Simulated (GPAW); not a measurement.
WS2 (Tungstenite), treated twice.

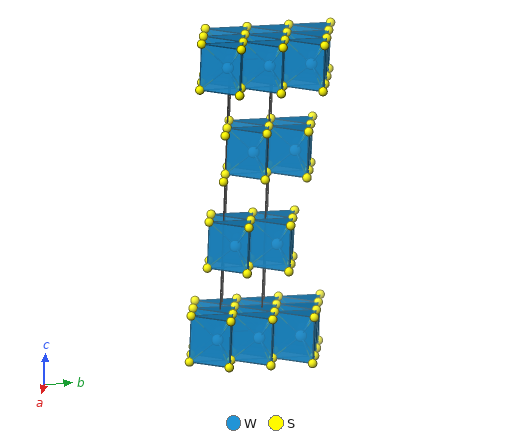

The structure (tungsten blue, sulfur yellow). Bonds to atoms that aren't drawn are left out. 2×2×1 conventional cells are drawn. Some periodic images of atoms are drawn too.

It takes space group R3m (No. 160, trigonal). The conventional cell has a = 3.158 Å, b = 3.158 Å, c = 18.490 Å, α = 90.00°, β = 90.00°, γ = 120.00°. W has 6 S at 2.39 to 2.42 Å nearest. Nearest to S lie 3 W at 2.39 Å. S has 3 W at 2.42 Å nearest. Farther neighbours and most contacts between anions are not listed.

```xyz
3
Lattice="1.5790 0.9116 6.1633 -1.5790 0.9116 6.1633 0.0000 -1.8233 6.1633" Properties=species:S:1:pos:R:3 pbc="T T T"
W     0.0000    0.0000    0.0000
S     0.0000    0.0000    4.6170
S     0.0000    0.0000    7.7473
```

The cell and positions come from the Crystallography Open Database and are kept as given unless a step says otherwise. Spin-orbit coupling is left out unless a run names it.

The first (GPAW, G0W0 on LDA, PAW, 6×6×6 mesh, 113 bands, screening to 96 eV, Godby-Needs plasmon pole) moved the gap on the mesh from 0.94 eV to 1.36 eV.

Q: What gap does the second give (GPAW, one-shot PBE0 on LDA, PAW, 6×6×6 mesh, static)?

2.12 eV, that is +0.76 eV from the first. A hybrid holds a fixed share of exchange, and no screening is computed.

Measured cost of this study's runs, whether or not they are used above (GPAW, WS2, 3 atoms, cutoff 450 eV), all on 4 MPI ranks of Arm Neoverse V1, shared host:

| run | level | k-mesh | bands | screening cutoff | frequencies | wall time |
| --- | --- | --- | --- | --- | --- | --- |
| SCF | LDA | 8×8×8 | – | – | – | 19 s |
| states at fixed density | LDA | 6×6×6 | 254 | – | – | 28 s |
| G0W0 | LDA | 6×6×6 | 113 | 96 eV | plasmon pole | 11 min |
| hybrid levels | PBE0 on LDA | 6×6×6 | – | – | – | 12 s |

Each time is that of one step. Some steps read the files of earlier runs, which need not all be listed here.

[Paths, hosts, dates, memory and timing lines, banners, echoed tables and standing remarks are left out of the program output.]

[Logs are printed without paths, hosts, clocks, repeated set-up lines and the standing remarks that a program may print on its own settings, such as how far it seeks lower states.]

[Runs of the session that timed out or met a known fault of the program may be left out.]

[Hosts, paths, dates, database ids (printed as entryN), source tags and the programs' standing remarks are cut or masked in the printed files.]
